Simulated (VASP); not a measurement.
**Geometry relaxation, with input and output: GaAs (part 1 of 2)**

- system: GaAs (F-43m, 2 atoms in the cell)
- method: Kohn-Sham DFT of a periodic cell, PBE, VASP PAW PBE potentials, recommended, no spin polarisation (VASP 6.6.1)

The structure derives from an entry of the Crystallography Open Database.

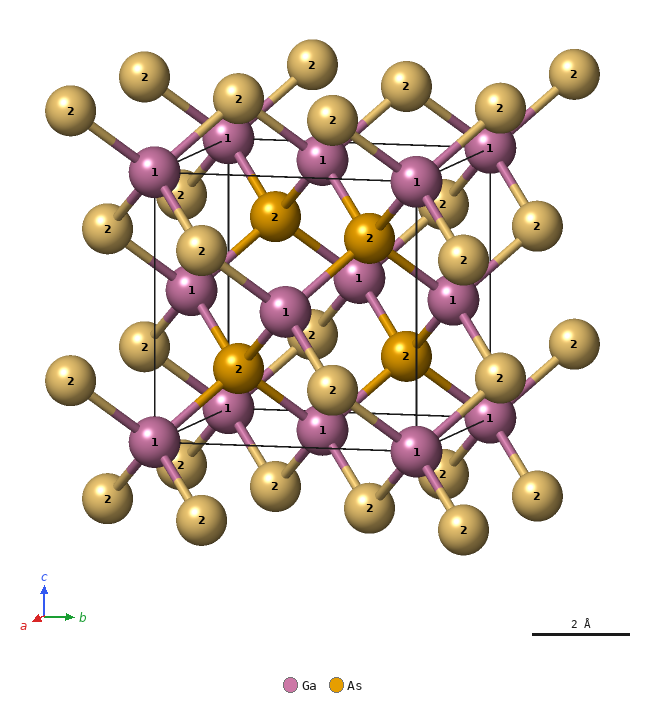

Fig. 1: The structure as given in the input (ball-and-stick view of the cell 4 times as large as that of the calculation, set on its symmetry axes, seen slightly off an axis; neighbours outside the cell are drawn fainter; atoms are numbered from 1 in the order of the input). An atom can appear more than once, as a periodic image. Near neighbours in the periodic cell (some may lie outside the picture): Ga has 4 As at 2.45 Å; As has 4 Ga at 2.45 Å.

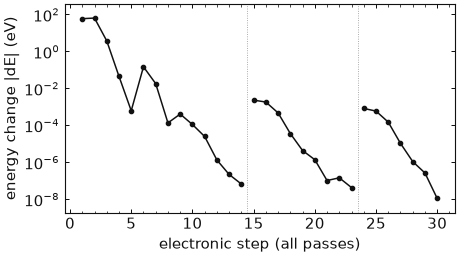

Fig. 2: Convergence of the self-consistent field: energy change |dE| against the electronic step. Each stretch between dotted lines is the SCF of one geometry step of a relaxation. The 3 ionic steps take 7 to 14 electronic steps each. The density is held fixed in the first few steps, and dE rises again when its update begins.

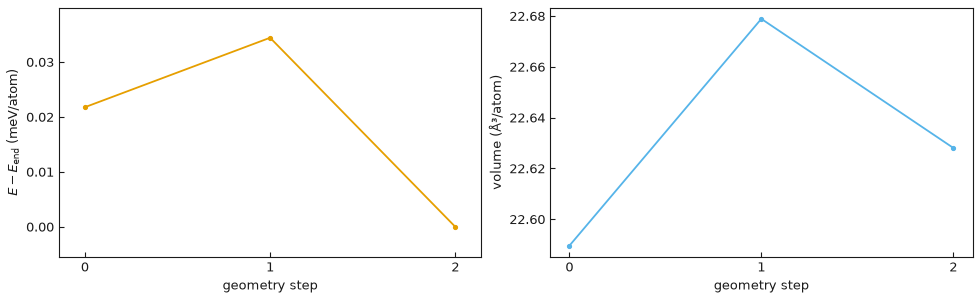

Fig. 3: Progress of the relaxation, step by step (steps are counted from 0). No atom moves by more than 0.005 Å relative to the cell. After 2 geometry steps the energy has fallen by next to nothing (0.0 meV per atom). All forces vanish by symmetry, so only the cell relaxes.

These pictures come from the run below.

INCAR
```
PREC     = Accurate       # precision mode
ENCUT    = 250            # plane-wave cutoff, eV
EDIFF    = 1E-7           # SCF threshold, eV
ISMEAR   = 0              # smearing method
SIGMA    = 0.02           # smearing width, eV
LREAL    = False          # projectors in reciprocal space
LASPH    = True           # aspherical terms in the spheres
NELM     = 100            # most SCF steps
ALGO     = Fast           # electronic algorithm
ISIF     = 3              # what is computed and relaxed
LWAVE    = False          # write WAVECAR
LCHARG   = False          # write CHGCAR
GGA      = PE             # functional
IBRION   = 2              # ionic algorithm
NSW      = 80             # ionic steps
EDIFFG   = -0.002         # ionic threshold
```

KPOINTS
```
Automatic mesh
0
Gamma
  10 10 10
```

POSCAR
```
GaAs
1.0
    0.0000000000      2.8268500000      2.8268500000
    2.8268500000      0.0000000000      2.8268500000
    2.8268500000      2.8268500000      0.0000000000
Ga As
1 1
Direct
    0.0000000000      0.0000000000      0.0000000000
    0.2500000000      0.2500000000      0.2500000000
```

Launch command:
```bash
cat potpaw_PBE.64/Ga_d/POTCAR potpaw_PBE.64/As/POTCAR > POTCAR
mpirun -np 1 vasp_std > vasp.out
```

OSZICAR
```
N       E                     dE             d eps       ncg     rms          rms(c)
DAV:   1     0.590554939049E+02    0.59055E+02   -0.67428E+03  1245   0.126E+03
DAV:   2    -0.463711711580E+01   -0.63693E+02   -0.61969E+02  1387   0.233E+02
DAV:   3    -0.834977678879E+01   -0.37127E+01   -0.37049E+01  1470   0.556E+01
DAV:   4    -0.839439934078E+01   -0.44623E-01   -0.44616E-01  1474   0.669E+00
DAV:   5    -0.839501035994E+01   -0.61102E-03   -0.61101E-03  1430   0.643E-01    0.292E+00
RMM:   6    -0.824859913770E+01    0.14641E+00   -0.22022E-01  1374   0.461E+00    0.172E+00
RMM:   7    -0.823061978358E+01    0.17979E-01   -0.10295E-01  1268   0.191E+00    0.608E-01
RMM:   8    -0.823075410631E+01   -0.13432E-03   -0.15079E-02  1388   0.142E+00    0.108E-01
RMM:   9    -0.823115876725E+01   -0.40466E-03   -0.39644E-03  1398   0.615E-01    0.511E-02
RMM:  10    -0.823126895853E+01   -0.11019E-03   -0.45267E-04  1555   0.198E-01    0.210E-02
RMM:  11    -0.823129366671E+01   -0.24708E-04   -0.67633E-05  1389   0.738E-02    0.605E-03
RMM:  12    -0.823129498743E+01   -0.13207E-05   -0.17617E-05  1536   0.344E-02    0.393E-03
RMM:  13    -0.823129520441E+01   -0.21699E-06   -0.22345E-06  1330   0.131E-02    0.948E-04
RMM:  14    -0.823129527021E+01   -0.65796E-07   -0.35890E-07   953   0.636E-03
   1 F= -.82312953E+01 E0= -.82312953E+01  d E =-.823130E+01
       N       E                     dE             d eps       ncg     rms          rms(c)
DAV:   1    -0.823358957896E+01   -0.22944E-02   -0.31619E-02  1552   0.338E+00    0.276E-01
RMM:   2    -0.823177773901E+01    0.18118E-02   -0.29147E-03  1355   0.703E-01    0.130E-01
RMM:   3    -0.823131097611E+01    0.46676E-03   -0.82701E-04  1278   0.359E-01    0.250E-02
RMM:   4    -0.823127542050E+01    0.35556E-04   -0.10786E-04  1369   0.905E-02    0.131E-02
RMM:   5    -0.823127113236E+01    0.42881E-05   -0.12680E-05  1512   0.368E-02    0.576E-03
RMM:   6    -0.823126976272E+01    0.13696E-05   -0.36004E-06  1353   0.247E-02    0.250E-03
RMM:   7    -0.823126986471E+01   -0.10199E-06   -0.53740E-07  1000   0.758E-03    0.236E-03
RMM:   8    -0.823127000782E+01   -0.14312E-06   -0.11729E-07   809   0.411E-03    0.199E-03
RMM:   9    -0.823126996556E+01    0.42267E-07   -0.41435E-08   798   0.286E-03
   2 F= -.82312700E+01 E0= -.82312700E+01  d E =0.253047E-04
       N       E                     dE             d eps       ncg     rms          rms(c)
DAV:   1    -0.823208576591E+01   -0.81576E-03   -0.10199E-02  1597   0.191E+00    0.157E-01
RMM:   2    -0.823149887694E+01    0.58689E-03   -0.95913E-04  1357   0.404E-01    0.738E-02
RMM:   3    -0.823135065366E+01    0.14822E-03   -0.25955E-04  1277   0.200E-01    0.146E-02
RMM:   4    -0.823134016793E+01    0.10486E-04   -0.34134E-05  1374   0.500E-02    0.750E-03
RMM:   5    -0.823133908484E+01    0.10831E-05   -0.41437E-06  1478   0.213E-02    0.320E-03
RMM:   6    -0.823133882398E+01    0.26086E-06   -0.10293E-06  1183   0.132E-02    0.154E-03
RMM:   7    -0.823133883490E+01   -0.10928E-07   -0.17356E-07   855   0.499E-03
   3 F= -.82313388E+01 E0= -.82313388E+01  d E =-.435647E-04
```

Parts of OUTCAR
```
PREC = Accurate
   ENCUT = 250
   EDIFF = 1E-7
   ISMEAR = 0
   LREAL = False
   LASPH = True
   NELM = 100
   ISIF = 3
   GGA = PE
   IBRION = 2
   NSW = 80
   EDIFFG = -0.002

 ion  position               nearest neighbor table
   1  0.000  0.000  0.000-   2 2.45   2 2.45   2 2.45   2 2.45
   2  0.250  0.250  0.250-   1 2.45   1 2.45   1 2.45   1 2.45

  LATTYP: Found a face centered cubic cell.
 ALAT       =     5.6537000000

  Lattice vectors:

 A1 = (   0.0000000000,   2.8268500000,   2.8268500000)
 A2 = (   2.8268500000,   0.0000000000,   2.8268500000)
 A3 = (   2.8268500000,   2.8268500000,   0.0000000000)

Analysis of symmetry for initial positions (statically):
=====================================================================
 Subroutine PRICEL returns:
 Original cell was already a primitive cell.

 Routine SETGRP: Setting up the symmetry group for a
 face centered cubic supercell.

 Subroutine GETGRP returns: Found 24 space group operations
 (whereof 24 operations were pure point group operations)
 out of a pool of 48 trial point group operations.

The static configuration has the point symmetry T_d .

Analysis of symmetry for dynamics (positions and initial velocities):
=====================================================================
 Subroutine PRICEL returns:
 Original cell was already a primitive cell.

 Routine SETGRP: Setting up the symmetry group for a
 face centered cubic supercell.

 Subroutine GETGRP returns: Found 24 space group operations
 (whereof 24 operations were pure point group operations)
 out of a pool of 48 trial point group operations.

The dynamic configuration has the point symmetry T_d .

 Subroutine INISYM returns: Found 24 space group operations
 (whereof 24 operations are pure point group operations),
 and found     1 'primitive' translations

----------------------------------------------------------------------------------------

                                     Primitive cell

  volume of cell :      45.1792

  direct lattice vectors                    reciprocal lattice vectors
     0.000000000  2.826850000  2.826850000    -0.176875321  0.176875321  0.176875321
     2.826850000  0.000000000  2.826850000     0.176875321 -0.176875321  0.176875321
     2.826850000  2.826850000  0.000000000     0.176875321  0.176875321 -0.176875321

  length of vectors
     3.997769609  3.997769609  3.997769609     0.306357042  0.306357042  0.306357042

  position of ions in fractional coordinates (direct lattice)
     0.000000000  0.000000000  0.000000000
     0.250000000  0.250000000  0.250000000

  ion indices of the primitive-cell ions
   primitive index   ion index
                 1           1
                 2           2

----------------------------------------------------------------------------------------

 KPOINTS: Automatic mesh

Automatic generation of k-mesh.
 Grid dimensions read from file:
 generate k-points for:   10   10   10

 Generating k-lattice:

  Cartesian coordinates                     Fractional coordinates (reciprocal lattice)
    -0.017687532  0.017687532  0.017687532     0.100000000  0.000000000  0.000000000
     0.017687532 -0.017687532  0.017687532     0.000000000  0.100000000  0.000000000
     0.017687532  0.017687532 -0.017687532     0.000000000  0.000000000  0.100000000

  Length of vectors
     0.030635704  0.030635704  0.030635704

  Shift w.r.t. Gamma in fractional coordinates (k-lattice)
     0.000000000  0.000000000  0.000000000

 Subroutine IBZKPT returns following result:
 ===========================================

 Found     47 irreducible k-points:

 Following reciprocal coordinates:
            Coordinates               Weight
  0.000000  0.000000  0.000000      1.000000
  0.100000  0.000000  0.000000      8.000000
  0.200000  0.000000  0.000000      8.000000
  0.300000  0.000000  0.000000      8.000000
  0.400000  0.000000  0.000000      8.000000
  0.500000  0.000000  0.000000      4.000000
  0.100000  0.100000  0.000000      6.000000
  0.200000  0.100000  0.000000     24.000000
  0.300000  0.100000  0.000000     24.000000
  0.400000  0.100000  0.000000     24.000000
  0.500000  0.100000  0.000000     24.000000
 -0.400000  0.100000  0.000000     24.000000
 -0.300000  0.100000  0.000000     24.000000
 -0.200000  0.100000  0.000000     24.000000
 -0.100000  0.100000  0.000000     12.000000
  0.200000  0.200000  0.000000      6.000000
  0.300000  0.200000  0.000000     24.000000
  0.400000  0.200000  0.000000     24.000000
  0.500000  0.200000  0.000000     24.000000
 -0.400000  0.200000  0.000000     24.000000
 -0.300000  0.200000  0.000000     24.000000
 -0.200000  0.200000  0.000000     12.000000
  0.300000  0.300000  0.000000      6.000000
  0.400000  0.300000  0.000000     24.000000
 [... further k-points ...]
   k-points           NKPTS =     47   k-points in BZ     NKDIM =     47   number of bands    NBANDS=     13
   number of dos      NEDOS =    301   number of ions     NIONS =      2
   total plane-waves  NPLWV =  13824
   dimension x,y,z NGX =    24 NGY =   24 NGZ =   24
   dimension x,y,z NGXF=    48 NGYF=   48 NGZF=   48
   ions per type =               1   1
   NGX,Y,Z   is equivalent  to a cutoff of   9.98,  9.98,  9.98 a.u.
   NGXF,Y,Z  is equivalent  to a cutoff of  19.96, 19.96, 19.96 a.u.
 SYSTEM =  unknown system
   PREC   = accura    normal or accurate (medium, high low for compatibility)
   ISTART =      0    job   : 0-new  1-cont  2-samecut
   ICHARG =      2    charge: 1-file 2-atom 10-const
   ISPIN  =      1    spin polarized calculation?
   LNONCOLLINEAR =      F non collinear calculations
   LSORBIT =      F    spin-orbit coupling
   LASPH  =      T    aspherical Exc in radial PAW
   ENCUT  =  250.0 eV  18.37 Ry    4.29 a.u.   5.15  5.15  5.15*2*pi/ulx,y,z
   NELM   =    100;   NELMIN=  2; NELMDL= -5     # of ELM steps
   EDIFF  = 0.1E-06   stopping-criterion for ELM
   LREAL  =      F    real-space projection
   EDIFFG = -.2E-02   stopping-criterion for IOM
   NSW    =     80    number of steps for IOM
   IBRION =      2    ionic relax: 0-MD 1-quasi-New 2-CG
   NFREE  =      1    steps in history (QN), initial steepest desc. (CG)
   ISIF   =      3    stress and relaxation
   ISYM   =      2    0-nonsym 1-usesym 2-fastsym
   POTIM  = 0.5000    time-step for ionic-motion
   TEBEG  =    0.0;   TEEND  =   0.0 temperature during run
   PSTRESS=    0.0 pullay stress
   NELECT =      18.0000    total number of electrons
   NUPDOWN=      -1.0000    fix difference up-down
   EMIN   =  10.00;   EMAX   =-10.00  energy-range for DOS
   EFERMI =   0.00;   METHOD = LEGACY
   ISMEAR =     0;   SIGMA  =   0.02  broadening in eV -4-tet -1-fermi 0-gaus
   EFERMI_NEDOS =   21; number of points for ismear=-14 and -15
   IALGO  =     68    algorithm
   IMIX   =      4    mixing-type and parameters
     AMIX     =   0.40;   BMIX     =  1.00
     AMIX_MAG =   1.60;   BMIX_MAG =  1.00
  volume/ion in A,a.u.               =      22.59       152.44
  Fermi-wavevector in a.u.,A,eV,Ry     =   1.204628  2.276417 19.743799  1.451128
  Thomas-Fermi vector in A             =   2.340347
   LORBIT       =      0    0 simple, 1 ext, 2 COOP (PROOUT), +10 PAW based schemes
   GGA     = PE    functional components
   LHFCALC =     F    Hartree Fock is set to
   AEXX    =    0.0000 exact exchange contribution
   IVDW    =     0    specifies the selected vdW correction
   LEPSILON=     F    determine dielectric tensor
   LRPA    =     F    only Hartree local field effects (RPA)
 conjugate gradient relaxation of ions
 non-spin polarized calculation
 RMM-DIIS sequential band-by-band and
 Gauss-broadening in eV      SIGMA  =   0.02
```

Cost: the PBE cell relaxation behind this (2 atoms in its input) took 14 s (wall time) on one MPI rank of Intel Xeon 6975P-C (Granite Rapids). The host was shared with other jobs, which can slow a run.
